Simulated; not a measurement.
# ScAl: crystal structure

ScAl, cubic, space group Pm3̄m (No. 221), with a = 3.372 Å. The picture shows the structure after relaxing cell and atoms with r²SCAN.

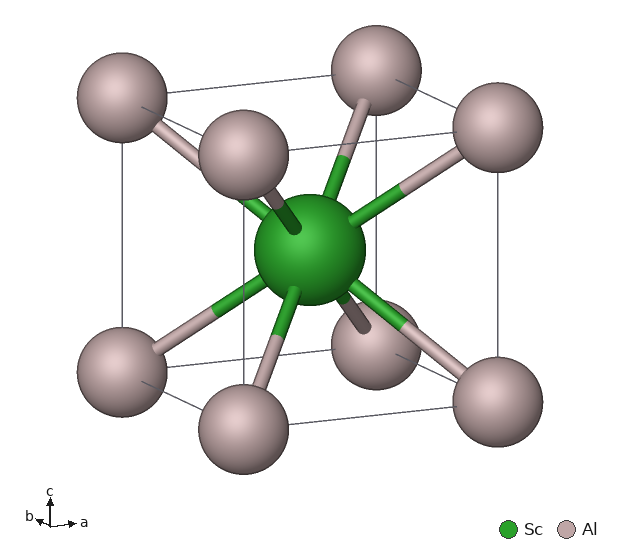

Thin lines mark the conventional cell.

Around each Sc lie eight Al and six Sc, eight at 2.92 Å and six at 3.37 Å. Each Al has eight Sc neighbours, 2.92 Å away, at the corners of a regular cube.

The conventional cell holds 1 formula unit in 38.3 Å³, which makes a density of 3.12 g/cm³. The structure is taken as given: this run doesn't tell whether it is the form that the compound takes at room conditions.

Measured cost: 4.4 s on 4 threads of Arm Neoverse V1, shared host (cell relaxation, r2SCAN, ScAl, 2 atoms, k-mesh 11×11×11, cutoff 500 eV).
